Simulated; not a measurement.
# TiSeS: electron bands

A single layer of TiSeS with an oblique cell, 3.1 Å from its lowest to its highest nuclei, with a = 3.421 Å and b = 5.925 Å in the plane at 30.0°. The bands below were calculated with the PBE functional (a plane-wave cutoff of 420 eV and 15 × 15 × 1 k-points). Zero is the top of the valence band.

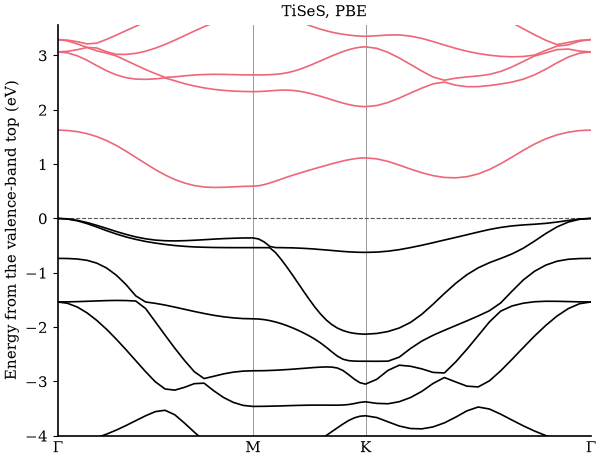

Along this path the valence-band top lies at Γ and the conduction-band bottom between M and Γ (about 20 % of the way from M). The gap between them is 0.57 eV and indirect; the smallest vertical gap is 0.94 eV, between M and Γ (about 15 % of the way from M). Gaps from PBE tend to fall short of measured ones, often by a third or more. Spin–orbit coupling isn't included.

| point | highest filled (eV) | lowest empty (eV) | difference (eV) |
| --- | --- | --- | --- |
| Γ | 0.00 | 1.63 | 1.63 |
| M | −0.36 | 0.59 | 0.95 |
| K | −0.62 | 1.11 | 1.74 |

The run (SCF and bands, PBE, TiSeS, 3 atoms, k-mesh 15×15×1, cutoff 420 eV) took 9.3 s on 4 threads of Intel Xeon Platinum 8375C at 2.90GHz (Ice Lake), shared host.
